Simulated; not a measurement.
# HfTi4Si: what a guessed cell relaxes into, part 2 of 3

Aim: relax a trial structure of HfTi4Si and see where it ends.

DFT PBE, scalar-relativistic, plane waves, PAW. Earlier steps stand in the parts before.

## 3. Rough relaxation on the coarse mesh

input.yaml

```yaml
crystal:
  lattice:
    - [0.0, 3.58167932, 3.58167932]
    - [3.58167932, 0.0, 3.58167932]
    - [3.58167932, 3.58167932, 0.0]
  atoms:
    - { symbol: Hf, position: [0.25, 0.25, 0.25] }
    - { symbol: Ti, position: [0.6242907, 0.12712789, 0.6242907] }
    - { symbol: Ti, position: [0.6242907, 0.6242907, 0.12712789] }
    - { symbol: Ti, position: [0.6242907, 0.6242907, 0.6242907] }
    - { symbol: Ti, position: [0.12712789, 0.6242907, 0.6242907] }
    - { symbol: Si, position: [0.0, 0.0, 0.0] }
basis:
  ecutwfc: 420
kpoints:
  mp_grid: { grid: [4, 4, 4] }
hamiltonian:
  xc: pbe
scf:
  occupations: { method: gaussian, width: 0.1 }
  lower_state_search: "off"
output:
  forces: true
  stress: true
  eigenvalues: true
relax:
  adjacent_minimum: "off"
  f_tol: 0.04
  max_steps: 70
  cell: { stress_tol: 0.4 }
```

The run is started by

```bash
$ dft run input.yaml --threads 1 --pin off --max-ram 2560MiB --backend cpu --events-out ev --progress --plain --runs-dir out
```

Output:

```text
Warning: RAYON_NUM_THREADS=1 ignored (pool sized by the plan → 1); use --threads N
Engine: dft, x86_64-unknown-linux-gnu
Pseudopotentials: kind: paw
Pseudopotential: Hf, paw, valence charge 26, recommended cutoff 420 eV (normal), Hf.paw
Pseudopotential: Ti, paw, valence charge 12, recommended cutoff 420 eV (normal), Ti.paw
Pseudopotential: Si, paw, valence charge 4, recommended cutoff 420 eV (normal), Si.paw
Functional definition: PBE
  parameter kappa = 0.804
  parameter beta = 0.06672455060314922
  exchange = pbe_x(kappa = kappa, mu = beta*pi^2/3)
  correlation = pbe_c(beta = beta)
Crystal: 6 atoms, lattice volume = 91.895 Å³
Basis set: ecut = 420 eV, 1807 PW (Γ), exchange–correlation on 72×72×72 points (8 copies of the dense FFT grid, shifted against one another)
Bands: 47, of which v1, the nominal top of the filled ones, is band 39 counted from 1 (38 counted from 0)
Symmetry: 24 space group operations
Space group: F-43m (ITA 216), of the structure as read, at distance tolerance 4.5e-5 Å
k-points: 8 of 64 (time reversal used)
Non-local potential: Hf, projectors of the file, l = 0: 3, l = 1: 2, l = 2: 2, l = 3: 3
Non-local potential: Ti, projectors of the file, l = 0: 3, l = 1: 2, l = 2: 3, l = 3: 1
Non-local potential: Si, projectors of the file, l = 0: 2, l = 1: 2, l = 2: 2
PAW form: soft (Blöchl's): semilocal exchange-correlation on the pseudo side does not see the compensation charge
PAW one-centre angular grid: Hf, 590 points (default); XC on 64 Gauss nodes
PAW one-centre angular grid: Ti, 590 points (default); XC on 64 Gauss nodes
PAW one-centre angular grid: Si, 110 points (default); XC on 64 Gauss nodes
Initial density: superposition of atomic densities (neutral atoms: chi_scale 0, normalization atom), corrected by the library's trained network
Initial wavefunctions: pseudopotential atomic-orbital guess
Functional: x = pbe(κ = 0.804, μ = 0.2195149727645171), c = pbe(β = 0.06672455060314922)
SCF iter   1: F=—  HF=-26354.239838 eV  |F-HF|=—  |Δ(HF+E_count)|=         —  Δρ=7.96e-3  dr2=7.98e-2  ethr=1.77e-3  ⟨swp⟩=6.0  Hψ=1303  notcnv=0
preconditioner: auto → Resta (q_TF=auto, 2.655 Å⁻¹)  ε∞=12.6  [insulator: Δε(μ)=0.114 eV  Ē_g=7.016 eV  σ=0.100 eV  W_gap=0.58  n_scr=26 (ndim 8)  ℏωp=23.9 eV  f_vac=0.000  D(μ)=8.63/eV (n_scr^D=112)  ε∞_Penn≈12.6]
SCF iter   2: F=—  HF=-26354.229025 eV  |F-HF|=—  |Δ(HF+E_count)|=   1.08e-2  Δρ=4.27e-3  dr2=2.13e-2  ethr=1.02e-4  ⟨swp⟩=2.0  Hψ=564  notcnv=0  defer=10
SCF iter   3: F=—  HF=-26354.226779 eV  |F-HF|=—  |Δ(HF+E_count)|=   2.25e-3  Δρ=1.22e-3  dr2=1.44e-3  ethr=2.73e-5  ⟨swp⟩=2.0  Hψ=511  notcnv=0  defer=10
SCF iter   4: F=—  HF=-26354.225269 eV  |F-HF|=—  |Δ(HF+E_count)|=   1.51e-3  Δρ=6.29e-4  dr2=3.27e-4  ethr=1.85e-6  ⟨swp⟩=2.9  Hψ=695  notcnv=0  defer=10
SCF iter   5: F=—  HF=-26354.225258 eV  |F-HF|=—  |Δ(HF+E_count)|=   1.16e-5  Δρ=1.83e-4  dr2=2.61e-5  ethr=4.19e-7  ⟨swp⟩=2.0  Hψ=409  notcnv=0  defer=10
SCF iter   6: F=—  HF=-26354.225239 eV  |F-HF|=—  |Δ(HF+E_count)|=   1.87e-5  Δρ=4.34e-5  dr2=1.80e-6  ethr=3.35e-8  ⟨swp⟩=2.4  Hψ=538  notcnv=0  defer=10
SCF iter   7: F=—  HF=-26354.225239 eV  |F-HF|=—  |Δ(HF+E_count)|=   3.36e-7  Δρ=1.01e-5  dr2=6.68e-8  ethr=1.28e-10  ⟨swp⟩=7.1  Hψ=1695  notcnv=0
SCF iter   8: F=-26354.225239 eV  HF=-26354.225239 eV  |F-HF|=1.56e-9  |Δ(HF+E_count)|=   5.01e-8  Δρ=2.07e-6  dr2=3.70e-9  ethr=8.57e-11  ⟨swp⟩=4.0  Hψ=1131  notcnv=0
SCF 1 converged in 8 iterations: F = -26354.225239 eV  dr2 = 3.70e-9
relax step   1: F+E_penalty+E_count = -26354.22523860 eV  Δ(F+E_penalty+E_count) = +0.000e0 eV  max|allowed force component| = 3.533e-1 eV/Å  Δτ_max = 0.0000 Å  P = +16.425 GPa  Ω = 91.895 Å³  (8 SCF iters, dr2 threshold 1.00e-7 eV, accepted)
Crystal: 6 atoms, lattice volume = 106.279 Å³
Basis set: ecut = 420 eV, 2085 PW (Γ), exchange–correlation on 72×72×72 points (8 copies of the dense FFT grid, shifted against one another)
Initial density: handed on by an earlier stage of this run
Initial wavefunctions: those handed on with the density
iter 1 solved again at ethr=4.50e-4 eV; its pass at ethr=3.10e-3 eV (dr2=3.51e-1 eV) is discarded
SCF iter   1: F=—  HF=-26354.907979 eV  |F-HF|=—  |Δ(HF+E_count)|=         —  Δρ=1.10e-2  dr2=3.50e-1  ethr=4.50e-4  ⟨swp⟩=1.1  Hψ=2010  notcnv=0
preconditioner: auto → Kerker (q_TF=auto, 2.591 Å⁻¹)  [metal: Δε(μ)=0.014 eV  Ē_g=6.967 eV  σ=0.100 eV  W_gap=0.08  n_scr=26 (ndim 8)  ℏωp=22.2 eV  f_vac=0.000  D(μ)=10.19/eV (n_scr^D=136)]
SCF iter   2: F=—  HF=-26354.873861 eV  |F-HF|=—  |Δ(HF+E_count)|=   3.41e-2  Δρ=5.95e-3  dr2=1.17e-1  ethr=4.49e-4  ⟨swp⟩=2.2  Hψ=448  notcnv=0
SCF iter   3: F=—  HF=-26354.860975 eV  |F-HF|=—  |Δ(HF+E_count)|=   1.29e-2  Δρ=1.94e-3  dr2=6.08e-3  ethr=1.50e-4  ⟨swp⟩=2.0  Hψ=561  notcnv=0
SCF iter   4: F=—  HF=-26354.851069 eV  |F-HF|=—  |Δ(HF+E_count)|=   9.91e-3  Δρ=8.51e-4  dr2=1.20e-3  ethr=7.80e-6  ⟨swp⟩=2.8  Hψ=770  notcnv=0
SCF iter   5: F=—  HF=-26354.850849 eV  |F-HF|=—  |Δ(HF+E_count)|=   2.20e-4  Δρ=2.69e-4  dr2=8.82e-5  ethr=1.54e-6  ⟨swp⟩=2.0  Hψ=682  notcnv=0
SCF iter   6: F=—  HF=-26354.850729 eV  |F-HF|=—  |Δ(HF+E_count)|=   1.20e-4  Δρ=7.30e-5  dr2=6.79e-6  ethr=1.13e-7  ⟨swp⟩=2.0  Hψ=680  notcnv=0
SCF iter   7: F=—  HF=-26354.850724 eV  |F-HF|=—  |Δ(HF+E_count)|=   5.10e-6  Δρ=2.69e-5  dr2=7.38e-7  ethr=8.70e-9  ⟨swp⟩=2.8  Hψ=672  notcnv=0
SCF iter   8: F=-26354.850723 eV  HF=-26354.850723 eV  |F-HF|=1.47e-7  |Δ(HF+E_count)|=   7.50e-7  Δρ=5.72e-6  dr2=3.00e-8  ethr=7.69e-10  ⟨swp⟩=9.4  Hψ=1808  notcnv=0
SCF 2 converged in 8 iterations: F = -26354.850723 eV  dr2 = 3.00e-8
relax step   2: F+E_penalty+E_count = -26354.85072276 eV  Δ(F+E_penalty+E_count) = -6.255e-1 eV  max|allowed force component| = 1.092e-1 eV/Å  Δτ_max = 0.0196 Å  P = -1.128 GPa  Ω = 106.279 Å³  energy of the carried Pulay correction = -2.920e-3 eV  (8 SCF iters, dr2 threshold 6.00e-7 eV, accepted)
Crystal: 6 atoms, lattice volume = 105.322 Å³
iter 1 solved again at ethr=4.43e-6 eV; its pass at ethr=3.10e-3 eV (dr2=3.46e-3 eV) is discarded
SCF iter   1: F=—  HF=-26354.857941 eV  |F-HF|=—  |Δ(HF+E_count)|=         —  Δρ=1.11e-3  dr2=3.39e-3  ethr=4.43e-6  ⟨swp⟩=2.1  Hψ=1830  notcnv=0
preconditioner: auto → Kerker (q_TF=auto, 2.595 Å⁻¹)  [metal: Δε(μ)=0.055 eV  Ē_g=6.832 eV  σ=0.100 eV  W_gap=0.30  n_scr=26 (ndim 8)  ℏωp=22.3 eV  f_vac=0.000  D(μ)=9.13/eV (n_scr^D=112)]
SCF iter   2: F=—  HF=-26354.857477 eV  |F-HF|=—  |Δ(HF+E_count)|=   4.65e-4  Δρ=5.98e-4  dr2=1.17e-3  ethr=4.35e-6  ⟨swp⟩=1.1  Hψ=377  notcnv=0
SCF iter   3: F=—  HF=-26354.857234 eV  |F-HF|=—  |Δ(HF+E_count)|=   2.43e-4  Δρ=6.81e-5  dr2=9.14e-6  ethr=1.50e-6  ⟨swp⟩=2.0  Hψ=467  notcnv=0
SCF iter   4: F=—  HF=-26354.857197 eV  |F-HF|=—  |Δ(HF+E_count)|=   3.63e-5  Δρ=5.74e-5  dr2=4.12e-6  ethr=1.17e-8  ⟨swp⟩=3.0  Hψ=868  notcnv=0
SCF iter   5: F=—  HF=-26354.857194 eV  |F-HF|=—  |Δ(HF+E_count)|=   3.83e-6  Δρ=2.64e-5  dr2=9.28e-7  ethr=5.28e-9  ⟨swp⟩=2.0  Hψ=672  notcnv=0
SCF iter   6: F=-26354.857193 eV  HF=-26354.857193 eV  |F-HF|=1.84e-7  |Δ(HF+E_count)|=   5.52e-7  Δρ=7.17e-6  dr2=8.14e-8  ethr=7.69e-10  ⟨swp⟩=7.0  Hψ=1698  notcnv=0
SCF 3 converged in 6 iterations: F = -26354.857193 eV  dr2 = 8.14e-8
relax step   3: F+E_penalty+E_count = -26354.85719278 eV  Δ(F+E_penalty+E_count) = -6.470e-3 eV  max|allowed force component| = 6.407e-2 eV/Å  Δτ_max = 0.0032 Å  P = -0.294 GPa  Ω = 105.322 Å³  energy of the carried Pulay correction = -2.739e-3 eV  (6 SCF iters, dr2 threshold 6.00e-7 eV, accepted)
Crystal: 6 atoms, lattice volume = 104.963 Å³
iter 1 solved again at ethr=3.31e-6 eV; its pass at ethr=3.10e-3 eV (dr2=2.58e-3 eV) is discarded
SCF iter   1: F=—  HF=-26354.859218 eV  |F-HF|=—  |Δ(HF+E_count)|=         —  Δρ=9.90e-4  dr2=2.62e-3  ethr=3.31e-6  ⟨swp⟩=2.0  Hψ=1689  notcnv=0
preconditioner: auto → Kerker (q_TF=auto, 2.597 Å⁻¹)  [metal: Δε(μ)=0.054 eV  Ē_g=6.841 eV  σ=0.100 eV  W_gap=0.29  n_scr=26 (ndim 8)  ℏωp=22.3 eV  f_vac=0.000  D(μ)=9.04/eV (n_scr^D=112)]
SCF iter   2: F=—  HF=-26354.858825 eV  |F-HF|=—  |Δ(HF+E_count)|=   3.93e-4  Δρ=5.43e-4  dr2=9.24e-4  ethr=3.31e-6  ⟨swp⟩=1.2  Hψ=378  notcnv=0
SCF iter   3: F=—  HF=-26354.858630 eV  |F-HF|=—  |Δ(HF+E_count)|=   1.95e-4  Δρ=5.07e-5  dr2=3.67e-6  ethr=1.18e-6  ⟨swp⟩=2.0  Hψ=464  notcnv=0
SCF iter   4: F=—  HF=-26354.858603 eV  |F-HF|=—  |Δ(HF+E_count)|=   2.75e-5  Δρ=2.27e-5  dr2=6.62e-7  ethr=4.71e-9  ⟨swp⟩=2.1  Hψ=619  notcnv=0
iter 5 did not close the SCF: its close was put off for the readings that it lacked (scf_convergence_deferred on its scf_iter line)
SCF iter   5: F=-26354.858602 eV  HF=-26354.858603 eV  |F-HF|=1.22e-7  |Δ(HF+E_count)|=   9.93e-8  Δρ=6.87e-6  dr2=8.66e-8  ethr=8.48e-10  ⟨swp⟩=2.0  Hψ=662  notcnv=0
SCF iter   6: F=-26354.858603 eV  HF=-26354.858603 eV  |F-HF|=2.81e-8  |Δ(HF+E_count)|=   2.43e-8  Δρ=2.35e-6  dr2=7.63e-9  ethr=1.11e-10  ⟨swp⟩=3.1  Hψ=1491  notcnv=0
SCF 4 converged in 6 iterations: F = -26354.858603 eV  dr2 = 7.63e-9
relax step   4: F+E_penalty+E_count = -26354.85860255 eV  Δ(F+E_penalty+E_count) = -1.410e-3 eV  max|allowed force component| = 6.836e-3 eV/Å  Δτ_max = 0.0041 Å  P = +0.044 GPa  Ω = 104.963 Å³  energy of the carried Pulay correction = -2.671e-3 eV  (6 SCF iters, dr2 threshold 2.57e-7 eV, accepted)
Initial wavefunctions: pseudopotential atomic-orbital guess (no wavefunctions were taken with the density)
iter 1 solved again at ethr=1.15e-6 eV; its pass at ethr=3.10e-3 eV (dr2=8.96e-4 eV) is discarded
SCF iter   1: F=—  HF=-26354.861596 eV  |F-HF|=—  |Δ(HF+E_count)|=         —  Δρ=4.37e-4  dr2=5.94e-6  ethr=1.15e-6  ⟨swp⟩=3.0  Hψ=2190  notcnv=0
preconditioner: auto → Kerker (q_TF=auto, 2.597 Å⁻¹)  [metal: Δε(μ)=0.052 eV  Ē_g=6.844 eV  σ=0.100 eV  W_gap=0.28  n_scr=26 (ndim 8)  ℏωp=22.3 eV  f_vac=0.000  D(μ)=9.05/eV (n_scr^D=112)]
SCF iter   2: F=—  HF=-26354.861906 eV  |F-HF|=—  |Δ(HF+E_count)|=   3.11e-4  Δρ=2.23e-4  dr2=2.33e-6  ethr=7.61e-9  ⟨swp⟩=2.0  Hψ=681  notcnv=0
SCF iter   3: F=—  HF=-26354.861999 eV  |F-HF|=—  |Δ(HF+E_count)|=   9.31e-5  Δρ=9.89e-5  dr2=4.33e-7  ethr=2.99e-9  ⟨swp⟩=2.1  Hψ=546  notcnv=0
SCF iter   4: F=—  HF=-26354.862022 eV  |F-HF|=—  |Δ(HF+E_count)|=   2.23e-5  Δρ=3.12e-6  dr2=4.89e-9  ethr=5.54e-10  ⟨swp⟩=2.0  Hψ=688  notcnv=0
iter 5 did not close the SCF: its close was put off for the readings that it lacked (scf_convergence_deferred on its scf_iter line)
SCF iter   5: F=-26354.862022 eV  HF=-26354.862022 eV  |F-HF|=3.02e-10  |Δ(HF+E_count)|=   8.19e-9  Δρ=1.15e-6  dr2=1.38e-9  ethr=6.27e-12  ⟨swp⟩=2.0  Hψ=687  notcnv=0
SCF iter   6: F=-26354.862022 eV  HF=-26354.862022 eV  |F-HF|=1.46e-11  |Δ(HF+E_count)|=  3.46e-10  Δρ=1.90e-7  dr2=3.74e-11  ethr=1.77e-12  ⟨swp⟩=3.1  Hψ=1293  notcnv=0
SCF 5 converged in 6 iterations: F = -26354.862022 eV  dr2 = 3.74e-11
relax step   5: F+E_penalty+E_count = -26354.86202155 eV  Δ(F+E_penalty+E_count) = -3.419e-3 eV  max|allowed force component| = 7.057e-3 eV/Å  Δτ_max = 0.0000 Å  P = +0.097 GPa  Ω = 104.963 Å³  stress off target by 9.67e-2 GPa  SCF on the basis re-selected at this cell (its energy is not comparable with the rows above)  (6 SCF iters)
basis re-selected at this cell: Δ(F+E_penalty+E_count) = -3.419e-3 eV, ΔP = +0.053 GPa vs the last step (what re-selecting the basis moved, of the pressure what is left beyond the Pulay correction that the steps carried, after the strain that the cell walked since its last selection, with what the two solves' SCF thresholds leave and, on support functions, any second-order correction that the steps lacked; it is no measure of the basis error at this ecutwfc). This SCF's stress stands 9.67e-2 GPa from its target on what of the cell is left free (relax.cell.stress_tol is 4.00e-1 GPa) and its largest allowed force component is 7.06e-3 eV/Å (relax.f_tol is 4.00e-2 eV/Å): within both
SCF converged after 6 iterations
Free energy (F): -26354.862022 eV
Harris-Foulkes:  -26354.862022 eV  (|F-HF|=1.46e-11)
Internal energy: -26354.816779 eV  (E = F + TS)
E sigma→0 (E₀):  -26354.839400 eV
Entropy (-TS):   -0.045242 eV (-7.540 meV/atom)
Fermi energy:    14.443696 eV
--- Per-component energies (eV) ---
  E_band       = -622.340604
  E_kinetic    = 1565.033763
  E_local      = -9761.415122  (includes V_loc(G=0)·N_el)
  E_nonlocal   = -1182.494389
  E_hartree    = 4414.662834
  E_xc         = -746.465622
  E_vxc        = -802.763047  (∫ρ·V_xc dr)
  E_paw        = -11634.653973  (= ΣΔE_a)
  E_vpaw       = 729.971751  (= ΣTr[D̂ρ^β])
  E_aug_tail   = 0.000477  (compensation charges beyond the density's cutoff)
  E_ewald      = -9009.484746
  E_smearing   = -0.045242  (= −TS)
  E_closure    = 0.000000  (closes the sum)
  Σ components = -26354.862022   (vs F -26354.862022, Δ=0.00e0)
--- Forces (eV/Å), atoms counted from 1 ---
  atom   1  Hf    -0.00000000     0.00000000     0.00000000
  atom   2  Ti     0.00705673    -0.00705673     0.00705673
  atom   3  Ti     0.00705673     0.00705673    -0.00705673
  atom   4  Ti    -0.00705673    -0.00705673    -0.00705673
  atom   5  Ti    -0.00705673     0.00705673     0.00705673
  atom   6  Si    -0.00000000     0.00000000     0.00000000
  max |Σ_I F_I| component: 7.52e-18 eV/Å
--- Stress (GPa, compression-positive) ---
        0.096676       0.000000       0.000000
        0.000000       0.096676      -0.000000
        0.000000       0.000000       0.096676
  P = ⅓ Tr σ = 0.0967 GPa (0.967 kbar)
--- Band table (eV; the first three rows and the last of 8) ---
  k-point 0: bands = ["-47.0969", "-41.9029", "-41.6568", "-41.6568", "-41.6568", "-18.9385", "-18.4087", "-18.4087", "-18.4087", "-18.2332", "-18.2332", "-17.7713", "-17.7713", "-17.7713", "-17.5717", "-17.5717", "-17.5717", "-15.7560", "-15.7560", "-15.7560", "2.9075", "2.9202", "2.9202", "2.9202", "2.9264", "2.9264", "2.9264", "5.6980", "10.8961", "11.4566", "11.4566", "11.4566", "12.5739", "12.5739", "12.5739", "13.5445", "13.9630", "13.9630", "14.6259", "14.6259", "14.6259", "15.1391", "15.1391", "17.0536", "17.0536", "17.0536", "17.2496"]
  k-point 1: bands = ["-47.0968", "-41.8794", "-41.6815", "-41.6568", "-41.6568", "-18.8322", "-18.3651", "-18.3639", "-18.3639", "-18.2008", "-18.2008", "-17.8386", "-17.8386", "-17.7711", "-17.7353", "-17.5885", "-17.5885", "-15.7620", "-15.7541", "-15.7541", "2.9080", "2.9197", "2.9197", "2.9201", "2.9266", "2.9268", "2.9268", "6.0800", "10.1220", "11.5541", "11.6024", "11.6024", "12.5766", "12.8204", "12.8204", "13.9942", "13.9942", "14.2222", "14.2909", "14.2909", "14.9345", "15.2340", "15.2340", "16.4120", "16.9603", "16.9603", "17.1244"]
  k-point 2: bands = ["-47.0968", "-41.8477", "-41.7144", "-41.6569", "-41.6569", "-18.7195", "-18.3322", "-18.3322", "-18.2091", "-18.0881", "-18.0881", "-18.0177", "-17.9791", "-17.9791", "-17.7710", "-17.5992", "-17.5992", "-15.7678", "-15.7523", "-15.7523", "2.9085", "2.9192", "2.9192", "2.9200", "2.9267", "2.9271", "2.9271", "6.5580", "9.5162", "11.4909", "11.7173", "11.7173", "12.8435", "13.1874", "13.1874", "13.8408", "13.8408", "14.4831", "14.5369", "14.5397", "14.5397", "14.9404", "14.9404", "15.9891", "16.7962", "16.7962", "17.0394"]
  k-point 7: bands = ["-47.0967", "-41.8110", "-41.7517", "-41.6571", "-41.6570", "-18.5136", "-18.3979", "-18.2665", "-18.2409", "-18.1293", "-18.0971", "-18.0109", "-18.0031", "-17.8666", "-17.8598", "-17.6752", "-17.6727", "-15.7636", "-15.7552", "-15.7538", "2.9090", "2.9190", "2.9192", "2.9195", "2.9264", "2.9273", "2.9274", "6.7787", "10.3277", "10.5434", "11.1647", "12.8515", "12.8720", "13.1187", "13.3208", "13.8448", "13.8863", "13.8962", "14.0845", "14.2405", "14.8213", "15.0198", "15.3103", "15.4526", "15.8175", "16.1705", "16.3669"]
--- Relaxed structure (4 steps of the walk, 4 accepted, 1 SCFs on fresh bases) ---
  F+E_penalty+E_count = -26354.86202155 eV   max|allowed force component| = 7.057e-3 eV/Å   (the final SCF, on the basis selected at the relaxed cell)
  cell:  # Å, volume = 104.9632 Å³
    - [3.184607520559742e-34, 3.7439981732739347, 3.7439981732739347]
    - [3.7439981732739347, -4.456858225023361e-33, 3.7439981732739347]
    - [3.7439981732739347, 3.7439981732739347, -2.4043786780226056e-34]
  atoms:
    - { symbol: Hf, position: [0.25000000000000006, 0.25000000000000006, 0.25000000000000006] }
    - { symbol: Ti, position: [0.6221247590646938, 0.13362572280591878, 0.6221247590646937] }
    - { symbol: Ti, position: [0.6221247590646938, 0.6221247590646938, 0.13362572280591878] }
    - { symbol: Ti, position: [0.6221247590646938, 0.6221247590646938, 0.6221247590646938] }
    - { symbol: Ti, position: [0.13362572280591878, 0.6221247590646938, 0.6221247590646937] }
    - { symbol: Si, position: [2.2417135568092555e-17, 2.199334468513888e-17, 2.1801629761897944e-17] }
```

Run time: 27 s. Hardware: 1 thread of AMD EPYC 7R43 (Zen 3), shared host; peak memory 0.43 GiB.

The steps of the relaxation:

| step | energy from step 1 (eV/cell) | largest force component (eV/Å) | pressure (GPa) | volume (Å³) |
| --- | --- | --- | --- | --- |
| 1 | 0.0000 | 0.3533 | 16.43 | 91.89 |
| 2 | -0.6255 | 0.1092 | -1.13 | 106.28 |
| 3 | -0.6320 | 0.0641 | -0.29 | 105.32 |
| 4 | -0.6334 | 0.0068 | 0.04 | 104.96 |
| 5 | -0.6368 | 0.0071 | 0.10 | 104.96 |

Step 1 is the start. Step 5 repeats the geometry before it on a plane-wave basis chosen anew for that cell, so its energy need not be comparable with the rows above.

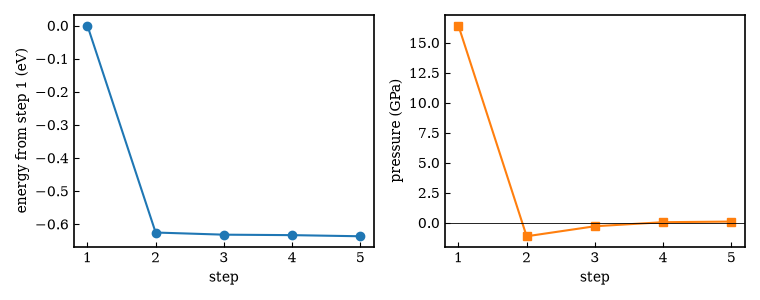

Energy and pressure along the relaxation.

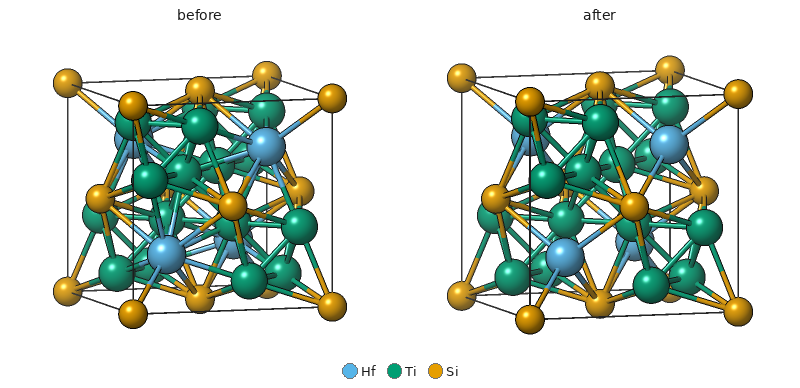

The structure before (left) and after (right) the relaxation, drawn at the same scale.

Lengths and angles in the start's conventional setting:

|  | before | after | change |
| --- | --- | --- | --- |
| a (Å) | 7.163 | 7.488 | +4.5 % |
| b (Å) | 7.163 | 7.488 | +4.5 % |
| c (Å) | 7.163 | 7.488 | +4.5 % |
| volume (Å³/atom) | 15.32 | 17.49 | +14.2 % |
| shortest distance (Å) | 2.518 | 2.587 | +2.7 % |
| space group (0.01 Å) | F-43m | F-43m | same |

The run keeps the 24 symmetry operations of the start, so it could not have lowered the symmetry.

(Part 2 of 3 ends here.)
